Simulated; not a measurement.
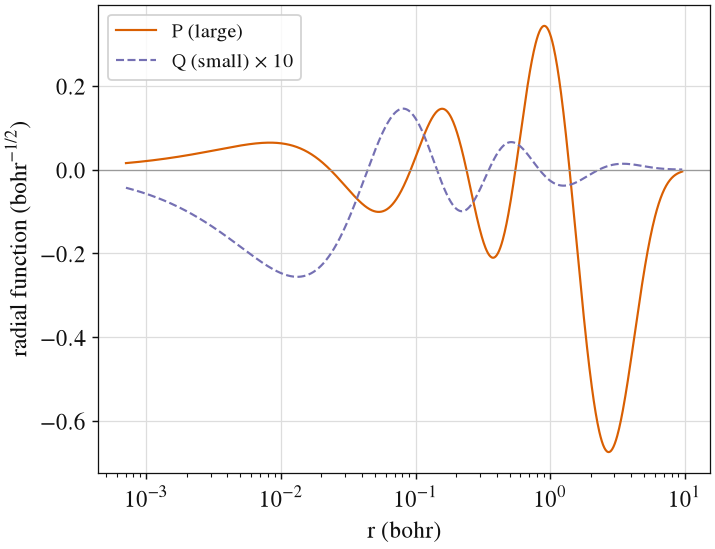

The lutetium ion Lu²⁺; electrons: [Xe] 4f14 6s1. Theory: Dirac Kohn-Sham, LDA (Slater exchange, Perdew-Wang correlation), spin-unpolarised, spherical densities, finite nucleus (computed with the in-house radial solver).

The plot shows the large and small radial components of the 6s1/2 spinor.

Read the plot.

Answer. The spinor has κ = −1: the large component has l = 0 and 5 radial nodes (r = 0.0232, 0.0922, 0.239, 0.553 and 1.40 bohr), the small one has l = 1. The small component carries 0.0057 % of the norm; ⟨r⟩ = 3.03 bohr and the eigenvalue is −17.9 eV.

Timing: the run behind this took 0.15 s of wall time on one thread (processor not recorded).
